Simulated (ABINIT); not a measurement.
Run report: TiO₂, single-point calculation (part 1 of 2)

TiO₂ (12 atoms in the cell), computed with Kohn-Sham DFT of a periodic cell, PBE, JTH PAW PBE v2.0, no spin polarisation (ABINIT 10.8.3).

The structure derives from an entry of the Crystallography Open Database.

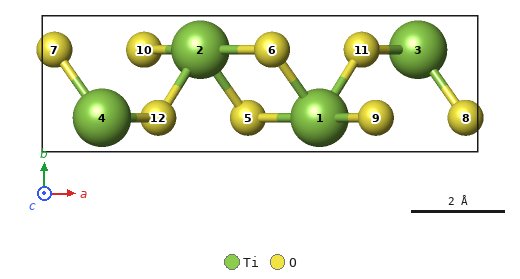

Fig. 1: The input geometry (ball-and-stick view of the cell of the calculation, along the c axis; atoms are numbered from 1 in the order of the input). An atom can appear more than once, as a periodic image.

### Summary

- outcome: converged
- space group (tolerance 0.01 Å): Pnma (62)
- electrons treated: 96
- free energy: −9918.5087 eV
- Fermi energy: 3.881 eV
- gap on the k-point mesh: 2.49 eV
- pressure: 1.96 GPa
- largest force (length of the vector): 0.317 eV/Å
- hardware: 4 threads of Arm Neoverse V2, 24 GiB of memory available, shared host
- wall time: 2 min (CPU time 7.9 min)
- peak memory: 0.52 GiB

### Input
```
# Pseudopotentials
pp_dirpath "./"
pseudos "Ti.GGA_PBE-JTH.xml, O.GGA_PBE-JTH.xml"

# Structure
acell 17.8749194128 5.5907547397 9.2638154081
rprim
     1.0000000000     0.0000000000     0.0000000000
     0.0000000000     1.0000000000     0.0000000000
     0.0000000000     0.0000000000     1.0000000000
ntypat 2
znucl 22 8
natom 12
typat 1 1 1 1 2 2 2 2 2 2 2 2
xred
     0.6369000000     0.2500000000     0.5646300000
     0.3631000000     0.7500000000     0.4353700000
     0.8631000000     0.7500000000     0.0646300000
     0.1369000000     0.2500000000     0.9353700000
     0.4724000000     0.2500000000     0.2916000000
     0.5276000000     0.7500000000     0.7084000000
     0.0276000000     0.7500000000     0.7916000000
     0.9724000000     0.2500000000     0.2084000000
     0.7663000000     0.2500000000     0.8635000000
     0.2337000000     0.7500000000     0.1365000000
     0.7337000000     0.7500000000     0.3635000000
     0.2663000000     0.2500000000     0.6365000000
chkprim 0
chksymtnons 0
tolsym 1.0e-6

# Plane-wave basis
ecut 23.0
pawecutdg 45.0
pawxcdev 0

# k points
kptopt 1
ngkpt 2 5 4
nshiftk 1
shiftk 0.0 0.0 0.0

# Exchange and correlation
ixc 11

# Bands and occupations
nband 58
occopt 6
tsmear 0.00183747

# SCF cycle
nstep 100
tolvrs 1.0e-9
boxcutmin 1.5

# Output
iomode 3
prtwf 0
prtden 0
prteig 0
prtebands 0
enunit 2
```

Command:
```bash
mpirun --bind-to none -np 4 abinit run.abi > log 2>&1
```

### Output
```
.Version 10.8.3 of ABINIT
 Symmetries : space group Pn m a (# 62); Bravais oP (primitive ortho.)
================================================================================
 Values of the parameters that define the memory need of the present run
     intxc =       0    ionmov =       0      iscf =      17    lmnmax =      18
     lnmax =       6     mgfft =      60  mpssoang =       3    mqgrid =    5398
     natom =      12  nloc_mem =       2    nspden =       1   nspinor =       1
    nsppol =       1      nsym =       8    n1xccc =       1    ntypat =       2
    occopt =       6   xclevel =       2
       mpw =        4902          nfft =       36000          nkpt =          18
Pmy_natom=         3
 PAW method is used; the additional fine FFT grid is defined by:
   mgfftf=        90    nfftf =    109350
================================================================================
================================================================================

--------------------------------------------------------------------------------
------------- Echo of variables that govern the present computation ------------
--------------------------------------------------------------------------------
 -outvars: echo values of preprocessed input variables --------
            acell      1.7874919413E+01  5.5907547397E+00  9.2638154081E+00 Bohr
              amu      4.78800000E+01  1.59994000E+01
        boxcutmin      1.50000000E+00
        bxctmindg      1.50000000E+00
          chkprim           0
      chksymtnons           0
             ecut      2.30000000E+01 Hartree
           enunit           2
              ixc          11
         kptrlatt        2    0    0      0    5    0      0    0    4
          kptrlen      2.79537737E+01
            natom          12
            nband          58
            ngfft          60      20      30
          ngfftdg          90      27      45
             nkpt          18
            nstep         100
             nsym           8
           ntypat           2
           occopt           6
        pawecutdg      4.50000000E+01 Hartree
         pawxcdev           0
           prtden           0
        prtebands           0
           prteig           0
            prtwf           0
          spgroup          62
           tolsym      1.00000000E-06
           tolvrs      1.00000000E-09
           tsmear      1.83747000E-03 Hartree
            typat      1  1  1  1  2  2  2  2  2  2  2  2
           useylm           1
           xangst      6.0244370959E+00  7.3962499950E-01  2.7679291841E+00
                       3.4345628977E+00  2.2188749985E+00  2.1342708125E+00
                       8.1640628944E+00  2.2188749985E+00  3.1682918578E-01
                       1.2949370991E+00  7.3962499950E-01  4.5853708109E+00
                       4.4684315970E+00  7.3962499950E-01  1.4294815190E+00
                       4.9905683966E+00  2.2188749985E+00  3.4727184776E+00
                       2.6106839982E-01  2.2188749985E+00  3.8805815174E+00
                       9.1979315937E+00  7.3962499950E-01  1.0216184793E+00
                       7.2484316951E+00  7.3962499950E-01  4.2330496971E+00
                       2.2105682985E+00  2.2188749985E+00  6.6915029954E-01
                       6.9400682953E+00  2.2188749985E+00  1.7819496988E+00
                       2.5189316983E+00  7.3962499950E-01  3.1202502979E+00
            xcart      1.1384536174E+01  1.3976886849E+00  5.2306280939E+00
                       6.4903832388E+00  4.1930660548E+00  4.0331873142E+00
                       1.5427842945E+01  4.1930660548E+00  5.9872038983E-01
                       2.4470764676E+00  1.3976886849E+00  8.6650950183E+00
                       8.4441119306E+00  1.3976886849E+00  2.7013285730E+00
                       9.4308074822E+00  4.1930660548E+00  6.5624868351E+00
                       4.9334777579E-01  4.1930660548E+00  7.3332362771E+00
                       1.7381571637E+01  1.3976886849E+00  1.9305791310E+00
                       1.3697550746E+01  1.3976886849E+00  7.9993046049E+00
                       4.1773686668E+00  4.1930660548E+00  1.2645108032E+00
                       1.3114828373E+01  4.1930660548E+00  3.3673969008E+00
                       4.7600910396E+00  1.3976886849E+00  5.8964185073E+00
             xred      6.3690000000E-01  2.5000000000E-01  5.6463000000E-01
                       3.6310000000E-01  7.5000000000E-01  4.3537000000E-01
                       8.6310000000E-01  7.5000000000E-01  6.4630000000E-02
                       1.3690000000E-01  2.5000000000E-01  9.3537000000E-01
                       4.7240000000E-01  2.5000000000E-01  2.9160000000E-01
                       5.2760000000E-01  7.5000000000E-01  7.0840000000E-01
                       2.7600000000E-02  7.5000000000E-01  7.9160000000E-01
                       9.7240000000E-01  2.5000000000E-01  2.0840000000E-01
                       7.6630000000E-01  2.5000000000E-01  8.6350000000E-01
                       2.3370000000E-01  7.5000000000E-01  1.3650000000E-01
                       7.3370000000E-01  7.5000000000E-01  3.6350000000E-01
                       2.6630000000E-01  2.5000000000E-01  6.3650000000E-01
            znucl       22.00000    8.00000

================================================================================

 chkinp: Checking input parameters for consistency.

================================================================================
== DATASET  1 ==================================================================

--- !DatasetInfo
iteration_state: {dtset: 1, }
dimensions: {natom: 12, nkpt: 18, mband: 58, nsppol: 1, nspinor: 1, nspden: 1, mpw: 4902, }
cutoff_energies: {ecut:  23.0, pawecutdg:  45.0, }
electrons: {nelect:   9.60000000E+01, charge:   0.00000000E+00, occopt:   6.00000000E+00, tsmear:   1.83747000E-03, }
meta: {optdriver: 0, ionmov: 0, optcell: 0, iscf: 17, paral_kgb: 0, }
...

 Exchange-correlation functional for the present dataset will be:
  GGA: Perdew-Burke-Ernzerhof functional - ixc=11
  J.P.Perdew, K.Burke, M.Ernzerhof, PRL 77, 3865 (1996)

 Real(R)+Recip(G) space primitive vectors, cartesian coordinates (Bohr,Bohr^-1):
 R(1)= 17.8749194  0.0000000  0.0000000  G(1)=  0.0559443  0.0000000  0.0000000
 R(2)=  0.0000000  5.5907547  0.0000000  G(2)=  0.0000000  0.1788667  0.0000000
 R(3)=  0.0000000  0.0000000  9.2638154  G(3)=  0.0000000  0.0000000  0.1079469
 Unit cell volume ucvol=  9.2577282E+02 bohr^3
 Angles (23,13,12)=  9.00000000E+01  9.00000000E+01  9.00000000E+01 degrees

 Coarse grid specifications (used for wave-functions):

 getcut: wavevector=  0.0000  0.0000  0.0000  ngfft=  60  20  30
         ecut(hartree)=     23.000   => boxcut(ratio)=   1.50004

 Fine grid specifications (used for densities):

 getcut: wavevector=  0.0000  0.0000  0.0000  ngfft=  90  27  45
         ecut(hartree)=     45.000   => boxcut(ratio)=   1.54004

--- Pseudopotential description ------------------------------------------------
- pspini: atom type   1  psp file is ./Ti.GGA_PBE-JTH.xml
 Pseudopotential format is: paw10
 basis_size (lnmax)=  6 (lmn_size= 18), orbitals=   0   0   1   1   2   2
 Spheres core radius: rc_sph= 2.30802695
 Shapefunction is BESSEL type: shapef(r,l)=aa(1,l)*jl(q(1,l)*r)+aa(2,l)*jl(q(2,l)*r)
 Radius for shape functions =  2.01037111
 Compensation charge density is not taken into account in XC energy/potential

- pspini: atom type   2  psp file is ./O.GGA_PBE-JTH.xml
 Pseudopotential format is: paw10
 basis_size (lnmax)=  4 (lmn_size=  8), orbitals=   0   0   1   1
 Spheres core radius: rc_sph= 1.41465230
 Shapefunction is SIN type: shapef(r)=[sin(pi*r/rshp)/(pi*r/rshp)]**2
 Radius for shape functions =  1.20231231
 Compensation charge density is not taken into account in XC energy/potential

   1.33168640E+04                                ecore*ucvol(ha*bohr**3)
--------------------------------------------------------------------------------

================================================================================

--- !BeginCycle
iteration_state: {dtset: 1, }
solver: {iscf: 17, nstep: 100, nline: 4, wfoptalg: 10, }
tolerances: {tolvrs: 1.00E-09, }
...

     iter   Etot(hartree)      deltaE(h)  residm     nres2
 ETOT  1  -358.84490207217    -3.588E+02 4.649E+00 2.439E+01
 ETOT  2  -364.69718383409    -5.852E+00 6.488E-02 3.508E+01
 ETOT  3  -365.13057502764    -4.334E-01 7.137E-02 1.034E+02
 ETOT  4  -364.89465730974     2.359E-01 1.501E-02 7.195E+01
 ETOT  5  -364.49617654243     3.985E-01 2.032E-02 6.641E+00
 ETOT  6  -364.50926561439    -1.309E-02 2.960E-02 2.510E+00
 ETOT  7  -364.61640810363    -1.071E-01 5.366E-03 3.748E+01
 ETOT  8  -364.60962797587     6.780E-03 4.439E-03 3.233E+01
 ETOT  9  -364.53675156108     7.288E-02 3.407E-03 1.081E+01
 ETOT 10  -364.50386093560     3.289E-02 1.603E-03 2.203E+00
 ETOT 11  -364.50160593736     2.255E-03 5.822E-04 1.224E+00
 ETOT 12  -364.49947099320     2.135E-03 5.648E-04 3.137E-01
 ETOT 13  -364.49855519078     9.158E-04 2.950E-03 3.075E-02
 ETOT 14  -364.49846788762     8.730E-05 4.399E-04 5.396E-03
 ETOT 15  -364.49847355188    -5.664E-06 3.367E-03 1.412E-03
 ETOT 16  -364.49847425921    -7.073E-07 3.610E-04 9.126E-04
 ETOT 17  -364.49847219925     2.060E-06 8.178E-04 2.020E-04
 ETOT 18  -364.49847174383     4.554E-07 2.277E-04 1.035E-05
 ETOT 19  -364.49847180604    -6.221E-08 1.903E-04 1.673E-06
 ETOT 20  -364.49847180386     2.180E-09 1.166E-04 8.770E-07
 ETOT 21  -364.49847180152     2.341E-09 5.728E-05 2.856E-08
 ETOT 22  -364.49847180218    -6.635E-10 4.564E-05 2.082E-08
 ETOT 23  -364.49847180216     1.552E-11 4.654E-05 2.701E-10

 At SCF step   23       nres2   =  2.70E-10 < tolvrs=  1.00E-09 =>converged.

 Cartesian components of stress tensor (hartree/bohr^3)
  sigma(1 1)= -5.79176643E-05  sigma(3 2)=  0.00000000E+00
  sigma(2 2)= -9.19354206E-05  sigma(3 1)=  0.00000000E+00
  sigma(3 3)= -4.95532865E-05  sigma(2 1)=  0.00000000E+00
```
